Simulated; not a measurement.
Geometry relaxation of CSi₃

- system: CSi₃
- method: RKS r2SCAN-D4/def2-TZVP

The geometry: GFN2-xTB start. Figures and captions count atoms from 1; the log counts them from 0 in places.

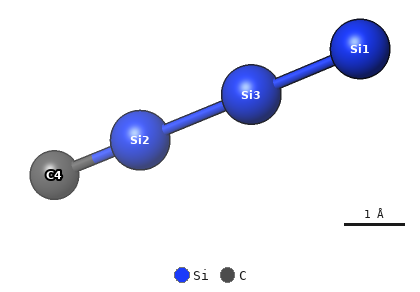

*The starting structure (ball-and-stick view, seen at an oblique angle; atoms are numbered from 1 in the order of the input).*

### Key numbers

| quantity | value |
| --- | --- |
| outcome | converged |
| total energy | −24662.7382 eV |
| mean-field energy | −24662.6992 eV |
| dispersion energy | −0.0390 eV |
| HOMO | −5.28 eV |
| LUMO | −4.47 eV |
| largest force (length of the vector) at the end | 0.006 eV/Å |
| dipole moment | 2.60 D |
| hardware | 4 threads of Arm Neoverse V2, 23 GiB of memory available, shared host |
| wall time | 66 s (CPU time 4.2 min) |
| peak memory | 0.26 GiB |

### Input
```yaml
crystal:
  periodic: [false, false, false]
  atoms:
    - {symbol: Si, position_ang: [1.342040, -0.742780, 2.774840]}
    - {symbol: Si, position_ang: [-0.520170, 0.286390, -1.072600]}
    - {symbol: Si, position_ang: [0.412350, -0.236130, 0.874480]}
    - {symbol: C, position_ang: [-1.234220, 0.692520, -2.576730]}
basis:
  gaussian: {orbitals: def2-TZVP}
hamiltonian: {xc: r2scan, dispersion: d4}
scf: {lower_state_search: "off"}
output: {orbitals: {seedname: orbitals}}
relax: {f_tol: 0.02, max_steps: 100}
```

Run as:
```bash
dft run in.yaml --threads 4 --pin off --events-out ev --progress --plain --max-ram 3916MiB
```

### Log
```
Functional definition: r2SCAN
  name "r2SCAN"
  cite "Furness, Kaplan, Ning, Perdew & Sun, J. Phys. Chem. Lett. 11, 8208 (2020) doi:10.1021/acs.jpclett.0c02405"
  cite "Furness, Kaplan, Ning, Perdew & Sun, J. Phys. Chem. Lett. 11, 9248 (2020) doi:10.1021/acs.jpclett.0c03077"
  parent r2scan
  parameter k0 = 0.174
  parameter k1 = 0.065
  parameter a1 = 4.9479
  exchange = r2scan_x(k0 = k0, k1 = k1, a1 = a1)
  correlation = r2scan_c
these checks for a lower state are left out or cut short: stability, starts, cluster_reference, orbital_swaps, neighbouring_geometries, increment
936 factors; their error is unknown
mean field evaluation 1: about -24630.3065 eV, gradient 8.8e1 eV
mean field evaluation 2: about -24355.5009 eV, gradient 1.7e2 eV
mean field evaluation 4: about -24619.1554 eV, gradient 9.7e1 eV
mean field evaluation 8: about -24658.5757 eV, gradient 5.9e-1 eV
mean field evaluation 16: about -24658.5636 eV, gradient 1.4e-2 eV
mean field -24658.56363653 eV, -906.1854994678 hartree, gradient 3.3e-6 eV, S^2 0.000000; 0 other end points of the search recorded, 0 dependent functions left out
the calculation of the forces begins
reference -24658.56364633 eV, -906.1854998280 hartree; 24, 24 occupied and 118, 118 virtual orbitals, 936 factors
relax step   1: F+E_penalty+E_count = -24658.59921388 eV  Δ(F+E_penalty+E_count) = +0.000e0 eV  max|allowed force component| = 1.515e0 eV/Å  Δτ_max = 0.0000 Å  (115 SCF iters, accepted)
these checks for a lower state are left out or cut short: stability, starts, cluster_reference, orbital_swaps, neighbouring_geometries, increment
936 factors; their error is unknown
mean field evaluation 32: about -24658.5938 eV, gradient 1.1e-3 eV
mean field -24658.59382246 eV, -906.1866087802 hartree, gradient 1.5e-6 eV, S^2 0.000000; 0 other end points of the search recorded, 0 dependent functions left out
[... from here on the field's lines of each further geometry are left out, up to the last ...]
relax step   2: F+E_penalty+E_count = -24658.62940285 eV  Δ(F+E_penalty+E_count) = -3.019e-2 eV  max|allowed force component| = 7.302e-1 eV/Å  Δτ_max = 0.0138 Å  (68 SCF iters, accepted)
relax step   3: F+E_penalty+E_count = -24658.63913462 eV  Δ(F+E_penalty+E_count) = -9.732e-3 eV  max|allowed force component| = 3.727e-2 eV/Å  Δτ_max = 0.0140 Å  (25 SCF iters, accepted)
relax step   4: F+E_penalty+E_count = -24658.63919364 eV  Δ(F+E_penalty+E_count) = -5.902e-5 eV  max|allowed force component| = 5.451e-3 eV/Å  Δτ_max = 0.0025 Å  (66 SCF iters, accepted)
relax step   5: F+E_penalty+E_count = -24658.63920127 eV  Δ(F+E_penalty+E_count) = -7.632e-6 eV  max|allowed force component| = 3.482e-3 eV/Å  Δτ_max = 0.0013 Å  (27 SCF iters, accepted)
relax step   6: F+E_penalty+E_count = -24658.63941546 eV  Δ(F+E_penalty+E_count) = -2.142e-4 eV  max|allowed force component| = 5.185e-2 eV/Å  Δτ_max = 0.0263 Å  (60 SCF iters, accepted)
relax step   7: F+E_penalty+E_count = -24658.64064407 eV  Δ(F+E_penalty+E_count) = -1.229e-3 eV  max|allowed force component| = 1.986e-1 eV/Å  Δτ_max = 0.0528 Å  (44 SCF iters, accepted)
relax step   8: F+E_penalty+E_count = -24658.64478041 eV  Δ(F+E_penalty+E_count) = -4.136e-3 eV  max|allowed force component| = 5.177e-1 eV/Å  Δτ_max = 0.0884 Å  (40 SCF iters, accepted)
relax step   9: F+E_penalty+E_count = -24658.63140859 eV  Δ(F+E_penalty+E_count) = +1.337e-2 eV  max|allowed force component| = 1.500e0 eV/Å  Δτ_max = 0.1942 Å  (34 SCF iters, rejected (line search))
relax step  10: F+E_penalty+E_count = -24658.66495985 eV  Δ(F+E_penalty+E_count) = -2.018e-2 eV  max|allowed force component| = 5.138e-1 eV/Å  Δτ_max = 0.0945 Å  (36 SCF iters, accepted)
relax step  11: F+E_penalty+E_count = -24658.69936754 eV  Δ(F+E_penalty+E_count) = -3.441e-2 eV  max|allowed force component| = 5.074e-1 eV/Å  Δτ_max = 0.0989 Å  (34 SCF iters, accepted)
relax step  12: F+E_penalty+E_count = -24658.77182377 eV  Δ(F+E_penalty+E_count) = -7.246e-2 eV  max|allowed force component| = 8.832e-1 eV/Å  Δτ_max = 0.1498 Å  (37 SCF iters, accepted)
relax step  13: F+E_penalty+E_count = -24658.86543169 eV  Δ(F+E_penalty+E_count) = -9.361e-2 eV  max|allowed force component| = 1.476e0 eV/Å  Δτ_max = 0.1950 Å  (32 SCF iters, accepted)
relax step  14: F+E_penalty+E_count = -24659.00359610 eV  Δ(F+E_penalty+E_count) = -1.382e-1 eV  max|allowed force component| = 1.372e0 eV/Å  Δτ_max = 0.1979 Å  (33 SCF iters, accepted)
relax step  15: F+E_penalty+E_count = -24659.16422199 eV  Δ(F+E_penalty+E_count) = -1.606e-1 eV  max|allowed force component| = 9.590e-1 eV/Å  Δτ_max = 0.2000 Å  (36 SCF iters, accepted)
relax step  16: F+E_penalty+E_count = -24659.40839842 eV  Δ(F+E_penalty+E_count) = -2.442e-1 eV  max|allowed force component| = 1.305e0 eV/Å  Δτ_max = 0.1947 Å  (55 SCF iters, accepted)
relax step  17: F+E_penalty+E_count = -24660.28357916 eV  Δ(F+E_penalty+E_count) = -8.752e-1 eV  max|allowed force component| = 2.613e0 eV/Å  Δτ_max = 0.1975 Å  (51 SCF iters, accepted)
relax step  18: F+E_penalty+E_count = -24661.42720679 eV  Δ(F+E_penalty+E_count) = -1.144e0 eV  max|allowed force component| = 2.391e0 eV/Å  Δτ_max = 0.1975 Å  (32 SCF iters, accepted)
relax step  19: F+E_penalty+E_count = -24661.68132592 eV  Δ(F+E_penalty+E_count) = -2.541e-1 eV  max|allowed force component| = 2.745e0 eV/Å  Δτ_max = 0.1959 Å  (31 SCF iters, accepted)
relax step  20: F+E_penalty+E_count = -24662.00919426 eV  Δ(F+E_penalty+E_count) = -3.279e-1 eV  max|allowed force component| = 5.218e-1 eV/Å  Δτ_max = 0.1948 Å  (29 SCF iters, accepted)
relax step  21: F+E_penalty+E_count = -24662.34380040 eV  Δ(F+E_penalty+E_count) = -3.346e-1 eV  max|allowed force component| = 7.586e-1 eV/Å  Δτ_max = 0.1969 Å  (29 SCF iters, accepted)
relax step  22: F+E_penalty+E_count = -24662.64362120 eV  Δ(F+E_penalty+E_count) = -2.998e-1 eV  max|allowed force component| = 6.277e-1 eV/Å  Δτ_max = 0.1953 Å  (30 SCF iters, accepted)
relax step  23: F+E_penalty+E_count = -24662.66918238 eV  Δ(F+E_penalty+E_count) = -2.556e-2 eV  max|allowed force component| = 3.962e-1 eV/Å  Δτ_max = 0.0755 Å  (27 SCF iters, accepted)
relax step  24: F+E_penalty+E_count = -24662.66064141 eV  Δ(F+E_penalty+E_count) = +8.541e-3 eV  max|allowed force component| = 9.499e-1 eV/Å  Δτ_max = 0.1998 Å  (33 SCF iters, rejected (line search))
relax step  25: F+E_penalty+E_count = -24662.71290020 eV  Δ(F+E_penalty+E_count) = -4.372e-2 eV  max|allowed force component| = 2.376e-1 eV/Å  Δτ_max = 0.0942 Å  (27 SCF iters, accepted)
relax step  26: F+E_penalty+E_count = -24662.73233211 eV  Δ(F+E_penalty+E_count) = -1.943e-2 eV  max|allowed force component| = 2.588e-1 eV/Å  Δτ_max = 0.0996 Å  (27 SCF iters, accepted)
relax step  27: F+E_penalty+E_count = -24662.73608585 eV  Δ(F+E_penalty+E_count) = -3.754e-3 eV  max|allowed force component| = 1.475e-1 eV/Å  Δτ_max = 0.0143 Å  (23 SCF iters, accepted)
relax step  28: F+E_penalty+E_count = -24662.73799320 eV  Δ(F+E_penalty+E_count) = -1.907e-3 eV  max|allowed force component| = 3.857e-2 eV/Å  Δτ_max = 0.0143 Å  (24 SCF iters, accepted)
the calculation of the forces begins
reference -24662.69913646 eV, -906.3374762870 hartree; 24, 24 occupied and 118, 118 virtual orbitals, 936 factors
relax step  29: F+E_penalty+E_count = -24662.73816157 eV  Δ(F+E_penalty+E_count) = -1.684e-4 eV  max|allowed force component| = 2.858e-2 eV/Å  Δτ_max = 0.0092 Å  (24 SCF iters, accepted)
these checks for a lower state are left out or cut short: stability, starts, cluster_reference, orbital_swaps, neighbouring_geometries, increment
936 factors; their error is unknown
mean field -24662.69916218 eV, -906.3374772323 hartree, gradient 3.1e-6 eV, S^2 0.000000; 0 other end points of the search recorded, 0 dependent functions left out
the calculation of the forces begins
reference -24662.69917133 eV, -906.3374775685 hartree; 24, 24 occupied and 118, 118 virtual orbitals, 936 factors
relax step  30: F+E_penalty+E_count = -24662.73819558 eV  Δ(F+E_penalty+E_count) = -3.401e-5 eV  max|allowed force component| = 4.223e-3 eV/Å  Δτ_max = 0.0018 Å  (25 SCF iters, accepted)
```

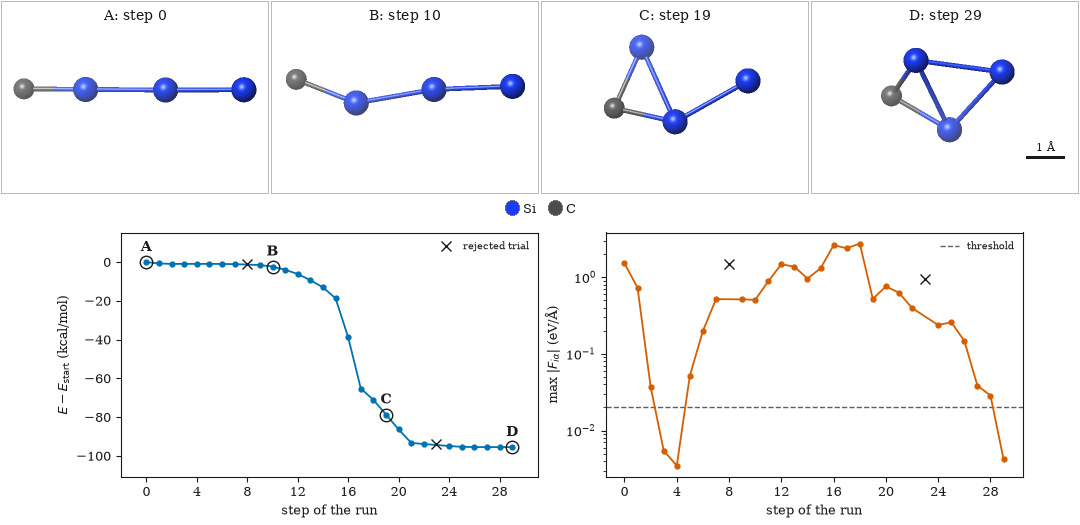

*Frames of the relaxation (ball-and-stick view, seen at a tilt) above the curves, on which the letters mark them (the first geometry is step 0 here and step 1 in the log).*

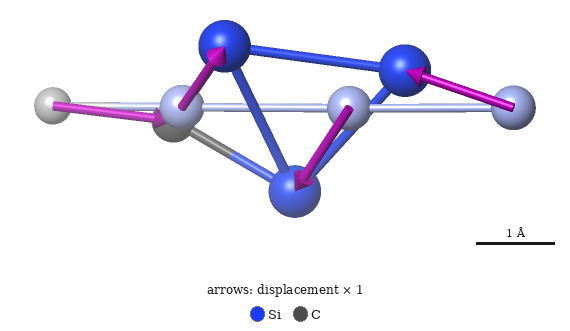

*Start (faint) and end (solid) with the displacements as pink arrows, at true length (ball-and-stick view, seen at a tilt). The two geometries are laid on each other by the best rigid fit.*

The atom that moves furthest after the best rigid fit is C4 (1.56 Å). By element the largest moves are C 1.56 Å, Si 1.49 Å. Among the contacts that change: Si3–C4 3.935 → 1.824 Å, Si1–Si2 4.397 → 2.336 Å, Si1–Si3 2.175 → 2.336 Å, Si2–Si3 2.221 → 2.359 Å. New bonds form: Si1–Si2 (4.40 → 2.34 Å), Si3–C4 (3.94 → 1.82 Å). Among the angles that change: Si3–Si2–C4 179.8° → 49.7°, Si1–Si3–Si2 179.5° → 59.7°. Over 29 geometry steps the energy falls by 95.4 kcal/mol. Largest force component: 1.5 eV/Å at the start, 0.0042 eV/Å at the end. The line search rejected the trial steps at points 8, 23 (counted from 0) and went back. (Atoms are counted from 1 in the order of the input.)

```
Total energy: -24662.73820472 eV, -906.3389120193 hartree
Atom 0 at     0.276194    -0.415196     1.755946 Å, force    -0.000420    -0.000782     0.003151 eV/Å
Atom 1 at    -1.127059    -0.419042    -0.111505 Å, force     0.001007     0.003223    -0.004223 eV/Å
Atom 2 at     1.149843     0.155386    -0.333541 Å, force     0.001887     0.001025    -0.002447 eV/Å
Atom 3 at    -0.298978     0.678852    -1.310910 Å, force    -0.002474    -0.003467     0.003519 eV/Å
Dipole moment:     0.138998    -0.444862     0.273670 e Å
Checks for a lower state left out: stability, starts, cluster_reference, orbital_swaps, neighbouring_geometries, increment
```

### Trajectory as extended XYZ (Å, eV, eV/Å), 23 of the 30 frames kept, from step=1 to step=30
```
4
Properties=species:S:1:pos:R:3:forces:R:3 step=1 energy=-24658.59921
Si    1.3420   -0.7428    2.7748    0.0800  -0.0430   0.1620
Si   -0.5202    0.2864   -1.0726    0.7194  -0.4088   1.5152
Si    0.4123   -0.2361    0.8745   -0.2272   0.1255  -0.4695
C    -1.2342    0.6925   -2.5767   -0.5722   0.3263  -1.2077
4
Properties=species:S:1:pos:R:3:forces:R:3 step=2 energy=-24658.62940
Si    1.3437   -0.7433    2.7772    0.0130  -0.0066   0.0252
Si   -0.5150    0.2829   -1.0603    0.3455  -0.1972   0.7302
Si    0.4090   -0.2346    0.8683   -0.0745   0.0411  -0.1540
C    -1.2376    0.6950   -2.5853   -0.2839   0.1627  -0.6015
4
Properties=species:S:1:pos:R:3:forces:R:3 step=4 energy=-24658.63919
Si    1.3453   -0.7429    2.7773   -0.0020   0.0016  -0.0055
Si   -0.5118    0.2790   -1.0478   -0.0012  -0.0013   0.0028
Si    0.4074   -0.2348    0.8678    0.0009  -0.0004   0.0015
C    -1.2408    0.6988   -2.5973    0.0023   0.0000   0.0012
4
Properties=species:S:1:pos:R:3:forces:R:3 step=5 energy=-24658.63920
Si    1.3457   -0.7426    2.7767    0.0001   0.0004  -0.0010
Si   -0.5129    0.2785   -1.0472   -0.0035  -0.0006  -0.0002
Si    0.4070   -0.2350    0.8679    0.0007   0.0000   0.0002
C    -1.2398    0.6991   -2.5974    0.0027   0.0002   0.0010
4
Properties=species:S:1:pos:R:3:forces:R:3 step=6 energy=-24658.63942
Si    1.3553   -0.7369    2.7681    0.0244  -0.0130   0.0490
Si   -0.5348    0.2694   -1.0360   -0.0448   0.0093  -0.0519
Si    0.3987   -0.2383    0.8703    0.0014   0.0062  -0.0154
C    -1.2192    0.7058   -2.6024    0.0190  -0.0025   0.0182
4
Properties=species:S:1:pos:R:3:forces:R:3 step=8 energy=-24658.64478
Si    1.4006   -0.7119    2.7322    0.0849  -0.0437   0.1673
Si   -0.6568    0.2218   -0.9833   -0.2756   0.1334  -0.5177
Si    0.3690   -0.2489    0.8761    0.0201   0.0327  -0.0751
C    -1.1128    0.7391   -2.6251    0.1706  -0.1224   0.4256
4
Properties=species:S:1:pos:R:3:forces:R:3 step=9 energy=-24658.63141 accepted=F
Si    1.4471   -0.6865    2.6952    0.0594  -0.0390   0.1391
Si   -0.8306    0.1594   -0.9230   -0.2709   0.4822  -1.4356
Si    0.3551   -0.2498    0.8663    0.0036   0.0776  -0.2031
C    -0.9717    0.7769   -2.6385    0.2080  -0.5209   1.4995
4
Properties=species:S:1:pos:R:3:forces:R:3 step=10 energy=-24658.66496
Si    1.4145   -0.7058    2.7249    0.0145  -0.0181   0.0573
Si   -0.7445    0.1937   -0.9620   -0.2436   0.1239  -0.4724
Si    0.3796   -0.2413    0.8615    0.0526   0.0487  -0.0987
C    -1.0495    0.7534   -2.6244    0.1765  -0.1545   0.5138
4
Properties=species:S:1:pos:R:3:forces:R:3 step=12 energy=-24658.77182
Si    1.3519   -0.7060    2.6829   -0.0651   0.0044  -0.0510
Si   -0.9642    0.1128   -0.8805   -0.0851   0.2104  -0.6084
Si    0.5066   -0.1635    0.7399    0.0293   0.0913  -0.2238
C    -0.8943    0.7567   -2.5423    0.1209  -0.3061   0.8832
4
Properties=species:S:1:pos:R:3:forces:R:3 step=13 energy=-24658.86543
Si    1.2659   -0.7017    2.6169   -0.1411   0.0883  -0.3061
Si   -1.1274    0.0444   -0.7986    0.5227   0.4553  -0.8922
Si    0.6204   -0.0844    0.6038   -0.2682   0.0361  -0.2777
C    -0.7588    0.7417   -2.4220   -0.1134  -0.5797   1.4761
4
Properties=species:S:1:pos:R:3:forces:R:3 step=14 energy=-24659.00360
Si    1.2143   -0.6727    2.5189   -0.1179   0.0632  -0.2467
Si   -1.2221    0.0005   -0.7422    0.6146   0.4669  -0.8560
Si    0.6363   -0.0466    0.4981   -0.2393   0.0526  -0.2692
C    -0.6285    0.7188   -2.2748   -0.2573  -0.5826   1.3719
4
Properties=species:S:1:pos:R:3:forces:R:3 step=15 energy=-24659.16422
Si    1.0853   -0.6569    2.3970   -0.1179   0.0823  -0.2833
Si   -1.2618   -0.0419   -0.6515    0.4944   0.3324  -0.5823
Si    0.7166    0.0267    0.3561   -0.1400   0.0002  -0.0935
C    -0.5401    0.6721   -2.1016   -0.2364  -0.4149   0.9590
4
Properties=species:S:1:pos:R:3:forces:R:3 step=17 energy=-24660.28358
Si    0.9272   -0.5940    2.1996   -0.1624  -0.0241   0.0358
Si   -1.3654   -0.1224   -0.5386   -2.3527  -0.8531   0.7645
Si    0.7781    0.0959    0.1122   -0.0585   1.0122  -2.6132
C    -0.3399    0.6205   -1.7732    2.5737  -0.1350   1.8129
4
Properties=species:S:1:pos:R:3:forces:R:3 step=18 energy=-24661.42721
Si    0.9042   -0.5752    2.1363   -0.2848   0.0750  -0.3930
Si   -1.4603   -0.1523   -0.5227   -0.7031  -0.2036   0.1460
Si    0.7746    0.1376    0.0067   -0.5597   0.7751  -2.1444
C    -0.2186    0.5899   -1.6203    1.5477  -0.6465   2.3914
4
Properties=species:S:1:pos:R:3:forces:R:3 step=19 energy=-24661.68133
Si    0.8672   -0.5590    2.0614   -0.2107   0.1049  -0.4204
Si   -1.4997   -0.1657   -0.5077    0.1376   0.1066  -0.1587
Si    0.7574    0.1831   -0.0986    2.0883  -0.6479   2.7447
C    -0.1249    0.5416   -1.4552   -2.0152   0.4364  -2.1655
4
Properties=species:S:1:pos:R:3:forces:R:3 step=21 energy=-24662.34380
Si    0.5212   -0.5730    1.8785   -0.7038   0.0502  -0.5237
Si   -1.3093   -0.2307   -0.1987    0.7586  -0.0949   0.6857
Si    1.0058    0.2760   -0.1904    0.0142   0.0451  -0.1942
C    -0.2177    0.5277   -1.4894   -0.0689  -0.0004   0.0322
4
Properties=species:S:1:pos:R:3:forces:R:3 step=22 energy=-24662.64362
Si    0.3553   -0.5688    1.7755   -0.2314  -0.0171  -0.0060
Si   -1.1972   -0.2621   -0.0540    0.6277   0.1627  -0.1321
Si    1.0841    0.3100   -0.2491    0.0951  -0.0707   0.0999
C    -0.2422    0.5209   -1.4724   -0.4914  -0.0750   0.0382
4
Properties=species:S:1:pos:R:3:forces:R:3 step=23 energy=-24662.66918
Si    0.2996   -0.5535    1.7839    0.1357   0.0876   0.0295
Si   -1.1275   -0.2864   -0.0382   -0.2360   0.0307  -0.3962
Si    1.1046    0.2860   -0.2811    0.3189  -0.0447   0.0923
C    -0.2767    0.5540   -1.4647   -0.2186  -0.0736   0.2744
4
Properties=species:S:1:pos:R:3:forces:R:3 step=25 energy=-24662.71290
Si    0.2919   -0.4861    1.7735    0.0053   0.0855   0.0689
Si   -1.1335   -0.3520   -0.0774    0.0570  -0.0447  -0.1568
Si    1.1355    0.2215   -0.2997   -0.1222  -0.0702  -0.1498
C    -0.2939    0.6166   -1.3965    0.0599   0.0294   0.2376
4
Properties=species:S:1:pos:R:3:forces:R:3 step=26 energy=-24662.73233
Si    0.2796   -0.4177    1.7698   -0.0550   0.0047  -0.1916
Si   -1.1250   -0.4197   -0.1155    0.0618   0.0683   0.0548
Si    1.1527    0.1521   -0.3288   -0.2410   0.1191  -0.1221
C    -0.3072    0.6853   -1.3256    0.2341  -0.1920   0.2588
4
Properties=species:S:1:pos:R:3:forces:R:3 step=27 energy=-24662.73609
Si    0.2813   -0.4271    1.7680   -0.0313   0.0255  -0.1149
Si   -1.1258   -0.4097   -0.1089   -0.0032   0.0190   0.0067
Si    1.1450    0.1626   -0.3276   -0.0284   0.0369  -0.0394
C    -0.3005    0.6742   -1.3314    0.0629  -0.0814   0.1475
4
Properties=species:S:1:pos:R:3:forces:R:3 step=29 energy=-24662.73816
Si    0.2759   -0.4141    1.7560    0.0020  -0.0025  -0.0027
Si   -1.1264   -0.4201   -0.1119   -0.0129   0.0052  -0.0034
Si    1.1492    0.1542   -0.3345    0.0286   0.0018   0.0119
C    -0.2987    0.6801   -1.3095   -0.0177  -0.0046  -0.0058
4
Properties=species:S:1:pos:R:3:forces:R:3 step=30 energy=-24662.73820
Si    0.2762   -0.4152    1.7559   -0.0004  -0.0008   0.0032
Si   -1.1271   -0.4190   -0.1115    0.0010   0.0032  -0.0042
Si    1.1498    0.1554   -0.3335    0.0019   0.0010  -0.0024
C    -0.2990    0.6789   -1.3109   -0.0025  -0.0035   0.0035
```

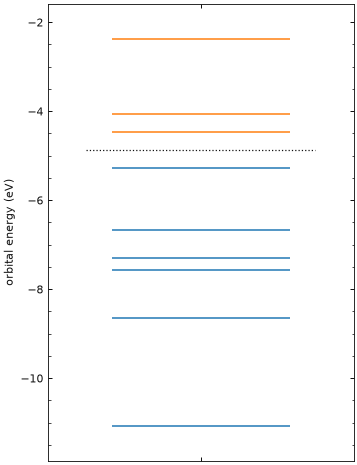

*Orbital energies near the frontier; the dotted line parts filled from empty levels, and levels within 0.02 eV of each other stand side by side.*

Highest filled −5.28 eV, lowest empty −4.47 eV, 0.81 eV apart.

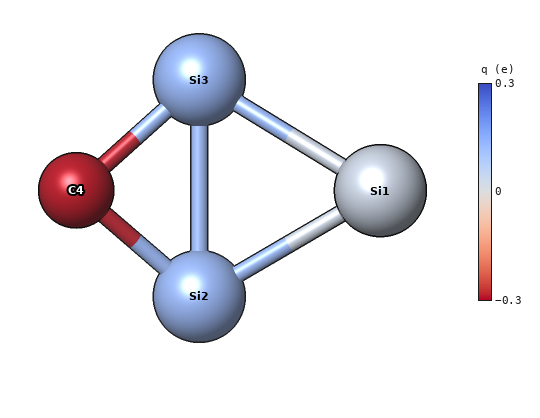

*Mulliken charges, as the colour of each atom (ball-and-stick view, seen on its broad side; atoms are numbered from 1 in the order of the input; Mulliken charges depend strongly on the basis).*

By element: Si +0.03 to +0.13 and C −0.28 e.
